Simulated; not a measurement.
# BP (F-43m):Be_B, thermodynamic levels from a 54-atom cell

Aim: at which Fermi levels does Be_B in BP (F-43m) change its charge? The model is a cell of 54 host atoms with 1 B taken out and 1 Be put in.

Calculated with an electronic-structure code; place-levels on r2SCAN runs: charge-transition levels and formation energies with image-charge correction and potential alignment at the atomic sites; PAW set soft_1.

In doubt: warnings of the run leave room for a lower electronic state (in some of the runs), so energies may not be the lowest and differences between runs may mislead.

**1. The starting structure**

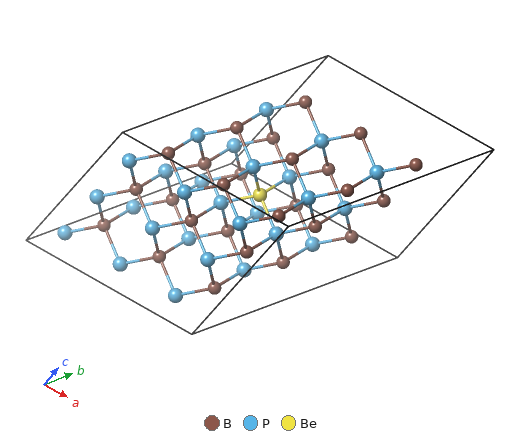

Start, viewed from a free direction; boron brown, phosphorus blue, beryllium yellow.

The cell holds 54 atoms: 26 B, 27 P and 1 Be. Its edges and angles: a = 9.623 Å, b = 9.623 Å, c = 9.623 Å, α = 60.0°, β = 60.0°, γ = 60.0°. It derives from BP (space group F-43m). Nearest the centre at fractional (0.667, 0.333, 0.667): Be47 at 0.00 Å, P22 at 1.96 Å, P40 at 1.96 Å, P24 at 1.96 Å, P28 at 1.96 Å, B41 at 3.21 Å, B35 at 3.21 Å, B29 at 3.21 Å.

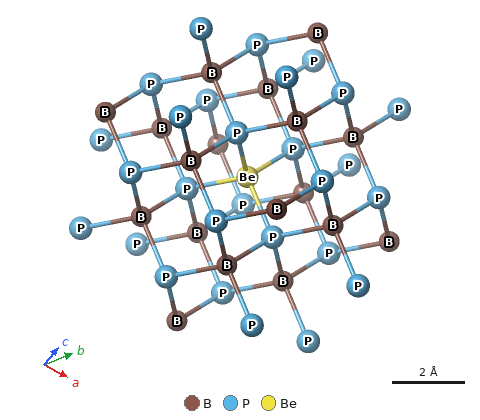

The atoms within 5 Å of the centre.

The host's dielectric constants go in as inputs: 9.31 for the electrons alone, 9.42 with the ions, computed on the host (DFPT, PBEsol, on the r2SCAN cell), and a cell off the functional's own equilibrium shifts the ionic part.

The cell's shortest repeat is 9.6 Å.

**2. Charge states**

A transition level is the Fermi level at which two charge states cost the same, so each charge needs its own total energy, at its own relaxed structure.

Random displacements of about 0.05 Å break the site symmetry at the start, so that the relaxation can reach a distorted minimum if there is one. Forces are taken on a 2×2×2 shifted mesh. The cell holds 1 electron more than the neutral one, with a uniform background that keeps it neutral on the whole.

The sampling was tested on the host first: at the k-points planned (1x1x1 shifted 0.25 0.25 0.25) its energy lies 0.152 eV an atom from the dense-mesh value, so the final energies take a denser sampling.

One of the inputs; charge, spin and start change from state to state.

The input, qm1.relax/input.yaml:

```yaml
crystal:
  lattice:
    - [0.0, 6.80455623, 6.80455623]
    - [6.80455623, 0.0, 6.80455623]
    - [6.80455623, 6.80455623, 0.0]
  atoms:
    - { symbol: B, position: [0.0, 0.0, 0.0] }
    - { symbol: P, position: [0.25, 0.25, 0.25] }
[... 2 atom lines left out ...]
    - { symbol: B, position: [0.0, 0.0, 0.66666667] }
    - { symbol: P, position: [0.25, 0.25, 0.91666667] }
[... 2 atom lines left out ...]
    - { symbol: B, position: [0.0, 0.33333333, 0.33333333] }
    - { symbol: P, position: [0.25, 0.58333333, 0.58333333] }
    - { symbol: B, position: [0.0, 0.33333333, 0.66666667] }
[... 10 atom lines left out ...]
    - { symbol: P, position: [0.58333333, 0.25, 0.58333333] }
[... 1 atom line left out ...]
    - { symbol: P, position: [0.58333333, 0.25, 0.91666667] }
    - { symbol: B, position: [0.33333333, 0.33333333, 0.0] }
    - { symbol: P, position: [0.58333333, 0.58333333, 0.25] }
[... 1 atom line left out ...]
    - { symbol: P, position: [0.58333333, 0.58333333, 0.58333333] }
    - { symbol: B, position: [0.33333333, 0.33333333, 0.66666667] }
[... 5 atom lines left out ...]
    - { symbol: B, position: [0.33333333, 0.66666667, 0.66666667] }
[... 1 atom line left out ...]
    - { symbol: B, position: [0.66666667, 0.0, 0.0] }
[... 2 atom lines left out ...]
    - { symbol: P, position: [0.91666667, 0.25, 0.58333333] }
    - { symbol: B, position: [0.66666667, 0.0, 0.66666667] }
[... 1 atom line left out ...]
    - { symbol: B, position: [0.66666667, 0.33333333, 0.0] }
[... 1 atom line left out ...]
    - { symbol: B, position: [0.66666667, 0.33333333, 0.33333333] }
[... 1 atom line left out ...]
    - { symbol: Be, position: [0.66666667, 0.33333333, 0.66666667] }
[... 3 atom lines left out ...]
    - { symbol: B, position: [0.66666667, 0.66666667, 0.33333333] }
[... 1 atom line left out ...]
    - { symbol: B, position: [0.66666667, 0.66666667, 0.66666667] }
    - { symbol: P, position: [0.91666667, 0.91666667, 0.91666667] }
  host:
    repeats: [3, 3, 3]
    atoms:
      - { symbol: B, position: [0.0, 0.0, 0.0] }
      - { symbol: P, position: [0.75, 0.75, 0.75] }
total_charge: -1
basis:
  ecutwfc: 500
  xc_grid: 2
hamiltonian:
  xc: r2scan
  pseudopotentials: { kind: paw, paw: { folder: soft_1 } }
kpoints:
  mp_grid: { grid: [2, 2, 2], shift: [0.5, 0.5, 0.5] }
scf:
  occupations: { method: fixed }
  max_iter: 60
output:
  forces: true
  charged_corrections:
    epsilon: 9.31
    static_epsilon: 9.42
    defect_position: [0.666667, 0.333333, 0.666667]
relax:
  f_tol: 0.02
  max_steps: 80
  random_displacement: { amplitude: 0.05, seed: 8043 }
checkpoint:
  write: "../qm1.relax.run"
  compress: false
  write_wavefunctions: true
  write_every: 100000
```

Run with:

```console
$ dft run input.yaml --threads 4 --pin off --max-ram 7536MiB --backend cpu --events-out ev --progress --plain --runs-dir out
```

The run of this state that the levels use, under r2SCAN:

The input, qm1.point/input.yaml:

```yaml
crystal:
  checkpoint: "../qm1.relax.run"
  host: checkpoint
total_charge: -1
basis:
  ecutwfc: 500
  xc_grid: 2
hamiltonian:
  xc: r2scan
  pseudopotentials: { kind: paw, paw: { folder: soft_1 } }
kpoints:
  mp_grid: { grid: [2, 2, 2], shift: [0.5, 0.5, 0.5] }
scf:
  occupations: { method: fixed }
  max_iter: 60
output:
  forces: true
  eigenvalues: true
  charged_corrections:
    epsilon: 9.31
    static_epsilon: 9.42
    defect_position: [0.666667, 0.333333, 0.666667]
  eigenstates: { localisation: true }
  populations: true
  band_densities: [{ bands: [v1, v1] }, { bands: [c1, c1] }]
  write_density: true
  write_potential: true
  volumetric_format: npy
checkpoint:
  read: "../qm1.relax.run"
  write: "../qm1.point.run"
  compress: false
  write_wavefunctions: false
  write_every: 100000
```

Relaxations under r2SCAN at a 2×2×2 shifted mesh; times on 4 threads of Arm Neoverse V1, shared host:

```csv
charge,moment (μB),occupations,outcome,steps,largest displacement against the far atoms (Å),time
−1,0,fixed,converged,5,0.06,2.1 min
0,1,fixed,converged,11,0.08,11 min
+1,0,fixed,converged,7,0.10,3 min
+1,2,fixed,converged,5,0.09,5.7 min
```

Single points under r2SCAN at a 2×2×2 shifted mesh; times on 4 threads of Arm Neoverse V1, shared host:

```csv
charge,moment (μB),occupations,outcome,time
−1,0,fixed,converged,27 s
0,1,fixed,converged,56 s
+1,0,fixed,converged,27 s
+1,2,fixed,converged,56 s
```

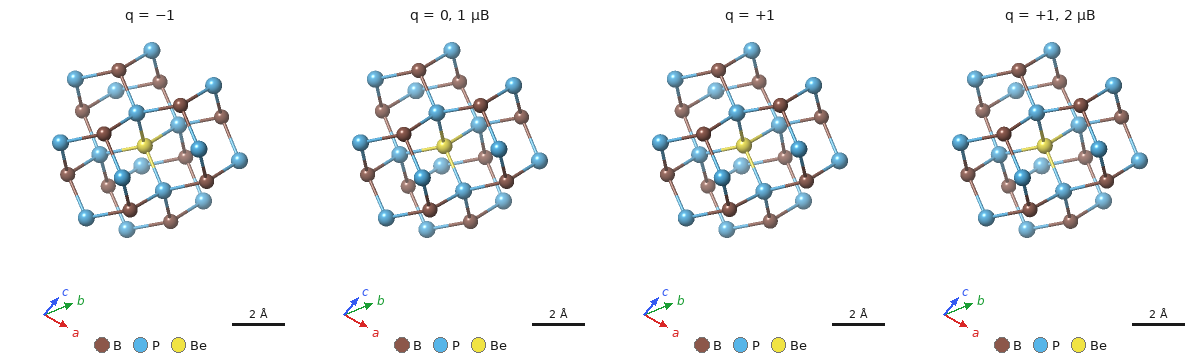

The structures near the centre after relaxation with r2SCAN, by charge.

Distances (Å) from Be47 to the nearest atoms after relaxation with r2SCAN:

| charge | moment (μB) | 1. | 2. | 3. | 4. | 5. | 6. |
| --- | --- | --- | --- | --- | --- | --- | --- |
| −1 | 0 | P 2.02 | P 2.02 | P 2.02 | P 2.02 | B 3.22 | B 3.22 |
| 0 | 1 | P 2.01 | P 2.03 | P 2.04 | P 2.05 | B 3.21 | B 3.21 |
| +1 | 0 | P 2.00 | P 2.05 | P 2.05 | P 2.08 | B 3.20 | B 3.20 |
| +1 | 2 | P 2.05 | P 2.05 | P 2.05 | P 2.05 | B 3.22 | B 3.22 |

**3. Placing the levels, r2SCAN**

A charged cell interacts with its images and the background, and its potential has another zero than the host's. place-levels removes the first by a point-charge model, screened by the static dielectric constant since the ions have relaxed around the charge, and the second by comparing potentials at atoms far from the defect.

The host is a run of the defect-free crystal in the same cutoffs, grids and k-points, so that basis and sampling errors cancel in part in the differences. The host is run in a cell of 2 atoms on a matching mesh. Its band edges are searched through the zone by a band path, so the gap is smaller than, or equal to, that on the mesh. Chemical potentials are energies per atom of B (alpha-rhombohedral (B12)) and Be (hcp), run with the same functional and cutoff.

The input, levels.point.yaml:

```yaml
host:
  run: host.point.run
states: [qm1.point.run, q0_M1.point.run, qp1.point.run, qp1_M2.point.run]
geometry_from:
  qm1.point.run: qm1.relax.run
  q0_M1.point.run: q0_M1.relax.run
  qp1.point.run: qp1.relax.run
  qp1_M2.point.run: qp1_M2.relax.run
  host.point.run: host.relax.run
chemical_potentials:
  B:
    energy: -156.554104
    dataset: <sha256 of the dataset>
  Be:
    energy: -93.340556
    dataset: "<sha256 of the dataset>"
epsilon: 9.31
static_epsilon: 9.42
vertical:
  - { from: qm1.point.run, to: qm1.point_neutral.run }
  - { from: qp1.point.run, to: qp1.point_neutral.run }
  - { from: qp1_M2.point.run, to: qp1_M2.point_neutral.run }
```

Run with:

```console
$ dft place-levels levels.point.yaml -- --threads 4 --pin off --max-ram 7536MiB
```

Numbers of over 12 decimals in the logs are rounded to 6 here.

Output:

```text
[... repeated set-up lines and file paths are left out, and long positions are rounded to six places ...]
(+1/0) 0.038 eV beneath the valence edge (-0.355 eV without the band-filling correction), in the valence band
(0/-1) 0.012 eV beneath the valence edge, in the valence band
formation energy of charge +1: +1.728 eV with the Fermi level at the valence edge
formation energy of charge 0: +1.690 eV with the Fermi level at the valence edge
formation energy of charge -1: +1.678 eV with the Fermi level at the valence edge
vertical -1 to 0: no energy, since no alignment is typed
  the change from vertical[0].from (qm1.point.run) to vertical[0].to (qm1.point_neutral.run): by its potential at epsilon 9.31 it stands at 0.620 0.297 0.631, with an rms radius of about 3.8 Å (2.1 2.3 2.3 Å across the planes of the cell's vectors); [...]
vertical +1 to 0: no energy, since no alignment is typed
  the change from vertical[1].from (qp1.point.run) to vertical[1].to (qp1.point_neutral.run): by its potential at epsilon 9.31 it stands at 0.624 0.280 0.614, with an rms radius of about 4.2 Å (2.5 2.3 2.3 Å across the planes of the cell's vectors); [...]
vertical +1 to 0: no energy, since no alignment is typed
  the change from vertical[2].from (qp1_M2.point.run) to vertical[2].to (qp1_M2.point_neutral.run): by its potential at epsilon 9.31 it stands at 0.603 0.276 0.606, with an rms radius of about 3.2 Å (1.7 2.0 1.9 Å across the planes of the cell's vectors); [...]
  edges by r2scan, gap 1.407 eV; the host is sampled to repeats of 19.25 Å
  the defect's cells are sampled to repeats of 19.25 Å, like sampling
  charge +1: -24694.5618 eV with its correction of +0.035 eV, at epsilon 9.42, aligned at sites: -0.2228 eV, mean over 19 atomic sites at or beyond 4.81 Å from the defect at [0.6667, 0.3333, 0.6667], with +0.000000 for the charge's moments and without [...]
  charge 0: +0.000 eV for its dipole among its images, +0.000 omitted
  charge -1: -24676.4696 eV with its correction of +0.270 eV, at epsilon 9.42, aligned at sites: -0.0122 eV, mean over 19 atomic sites at or beyond 4.81 Å from the defect at [0.6667, 0.3333, 0.6667], with +0.000000 for the charge's moments and without [...]
  charge +1: states[3] (qp1_M2.point.run) stands 0.135 eV higher, with a moment of 2.00 μB against 0.00
  of states[2] (qp1.point.run): it parts from the run at its places by a charge that spreads by about 2.5 Å along one vector (1.4 Å or more is wide), by its potential at epsilon 9.31, taken for that of held ions (one typed too small widens it), where the cell [...]
  of states[1] (q0_M1.point.run): its alignment with the host at atomic sites is doubtful: the mean over the far sites moves by +0.0716 eV from their farther parts to their nearer, more than 0.05 eV. [...]
  of states[0] (qm1.point.run): it parts from the run at its places by a charge that spreads by about 2.3 Å along one vector (1.4 Å or more is wide), by its potential at epsilon 9.31, taken for that of held ions (one typed too small widens it), where the cell [...]
  of states[3] (qp1_M2.point.run): it parts from the run at its places by a charge that spreads by about 2 Å along one vector (1.4 Å or more is wide), by its potential at epsilon 9.31, taken for that of held ions (one typed too small widens it), where the [...]
  of vertical[0].from (qm1.point.run): it parts from the run at its places by a charge that spreads by about 2.3 Å along one vector (1.4 Å or more is wide), by its potential at epsilon 9.31, taken for that of held ions (one typed too small widens it), where [...]
  of vertical[0].to (qm1.point_neutral.run): band_overlap_at_count; magnetization_residual_over_threshold; minimisation_begun; stability_check_not_made
  of vertical[1].from (qp1.point.run): band_overlap_at_count; of the run under geometry_from: band_overlap_at_count; [...]
  of vertical[1].to (qp1.point_neutral.run): band_overlap_at_count; stability_check_not_made
  of vertical[2].from (qp1_M2.point.run): its moments are held at its close (magnetization.spin_locking), by a field of 0.012 eV a Bohr magneton, and its energy and levels are of the state that this holds: a run that lets them go can end lower; [...]
  of vertical[2].to (qp1_M2.point_neutral.run): band_overlap_at_count; stability_check_not_made
```

The job ended after 0.47 s (4 threads of Arm Neoverse V1, shared host).

Levels between the charges placed, in eV above the valence top:

```csv
,gap (eV),(+1/0),(0/−1)
r2SCAN,1.41,-0.04,-0.01
```

Corrections by state:

```
charge  moment (μB)  image terms and alignment (eV)  band filling (eV)  ε used  over the lowest of its charge, as the program ranks them, band filling apart (eV)
    +1          0.0                           0.035             -0.317    9.42                                                                              0.000
     0          1.0                           0.000                  -       -                                                                              0.000
    −1          0.0                           0.270                  -    9.42                                                                              0.000
    +1          2.0                           0.043                  -    9.42                                                                              0.135
```

The charged structures listed were also run neutral, and place-levels reads from each pair, by the potential or the spins, how wide the charge is by which they differ; that can be the carrier of either run.

```csv
charge,rms radius (Å),spread where it is widest against the cell (Å),wide from (Å),reading
+1,4.2,2.52,1.36,wide
−1,3.8,2.27,1.36,wide
```

The neutral runs of these pairs need not share the spin of the lowest neutral state, and very wide values only mean spread over the cell.

From the program's caveats on the states, each cut to its opening words:

- charge +1: it parts from the run at its places by a charge that spreads by about 2.5 Å along one vector (1.4 Å or more is wide), by its potential at epsilon 9.31, taken [...]
- charge +1: a band-filling correction moves a carrier to the host's band edge, which changes its energy by -0.317 eV
- charge +1, 0 (1 μB): filled levels lie above empty ones at the fixed electron count
- charge 0 (1 μB): its alignment with the host at atomic sites is doubtful: the mean over the far sites moves by +0.0716 eV from their farther parts to their nearer, more than [...]
- charge 0 (1 μB), +1 (2 μB): flagged: stability check not made
- charge −1: it parts from the run at its places by a charge that spreads by about 2.3 Å along one vector (1.4 Å or more is wide), by its potential at epsilon 9.31, taken [...]
- charge −1: its alignment with the host at atomic sites is doubtful: the mean over the far sites moves by +0.1345 eV from their farther parts to their nearer, more than [...]
- charge +1 (2 μB): it parts from the run at its places by a charge that spreads by about 2 Å along one vector (1.4 Å or more is wide), by its potential at epsilon 9.31, taken for [...]
- charge +1 (2 μB): its moments are held at its close (magnetization.spin_locking), by a field of 0.012 eV a Bohr magneton, and its energy and levels are of the state that this [...]

Chemical potentials of the elements' reference phases, run alike. Formation energies (elemental references), with the Fermi level at the valence top and at the conduction bottom (gap 1.41 eV):

```csv
charge,at valence top (eV),at conduction bottom (eV),correction included (eV)
+1,1.73,3.14,-0.28
0,1.69,1.69,0.00
−1,1.68,0.27,0.27
```

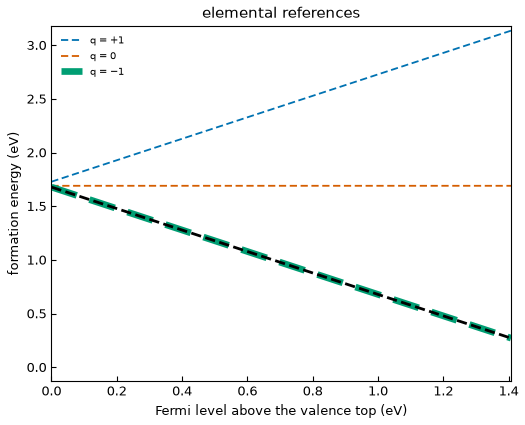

Formation energy against Fermi level; the thick line follows the lowest charge state.

Charge transition levels, in eV, zero at the valence-band top of the host:

|  | conduction bottom | valence top |
| --- | --- | --- |
| Be_B | 1.41 | 0.00 |

|  | level | energy (eV) |
| --- | --- | --- |
| Be_B | (+1/0) | -0.04 |
| Be_B | (0/−1) | -0.01 |

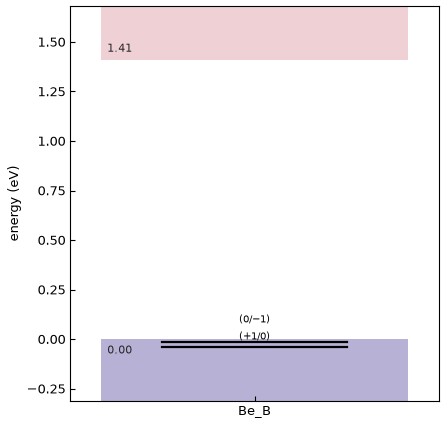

Charge transition levels. Shaded: valence and conduction bands.

**4. Summary of results**

```
gap of the host                                                             : 1.41 eV (r2SCAN)
level (plus 1/0)                                                            : 0.04 eV below the valence top (-0.35 eV above the valence top without the band-filling term)
level (0/minus 1)                                                           : 0.01 eV below the valence top
lowest of the charges placed, just above the valence top (0.02 eV)          : −1
lowest of the charges placed, just below the conduction bottom (0.02 eV)    : −1
lowest formation energy at mid-gap of the charges run, elemental references : 0.97 eV
```

In words: Of the charges placed (−1, 0 and +1), −1 is the lowest from 0.02 eV above the valence top to 0.02 eV below the conduction bottom, a gap of 1.41 eV. (0/−1) lies 0.01 eV from a band edge, less than the doubt on such levels. Charges below −1 were not placed, so these runs say nothing of levels that involve them. States placed: +1 at 0 μB and 2 μB; 0 at 1 μB; −1 at 0 μB. Other spin states or structures, where not listed, weren't placed. The program finds carriers beyond a band edge of the host and adds a band-filling term at charge +1 (-0.32 eV); steps to such a charge show no bound level, and a defect level inside a band would be read the same way. Be is taken at its element; compounds, which aren't counted here, bound the chemical potentials and would shift these formation energies. The program doubts the alignment of potentials for at least one state, a sign that the cell is small. Limits: r2SCAN makes the gap too small and tends to spread out bound carriers.

[Logs are printed without paths, hosts, clocks, repeated set-up lines and the standing remarks that a program may print on its own settings, such as how far it seeks lower states.]

[Hosts, paths, dates, database ids (printed as entryN), source tags and the programs' standing remarks are cut or masked in the printed files.]

[Where a table of states has a column of steps, it counts the stored structures, which are thinned; the runs took as many ionic steps or more.]

[A defect's name tells the site on which it was built; relaxed atoms can leave that site.]

[For some hosts the program warned that the k-mesh of the response run may be too coarse for force constants and the static dielectric constant; such warnings are not shown here.]
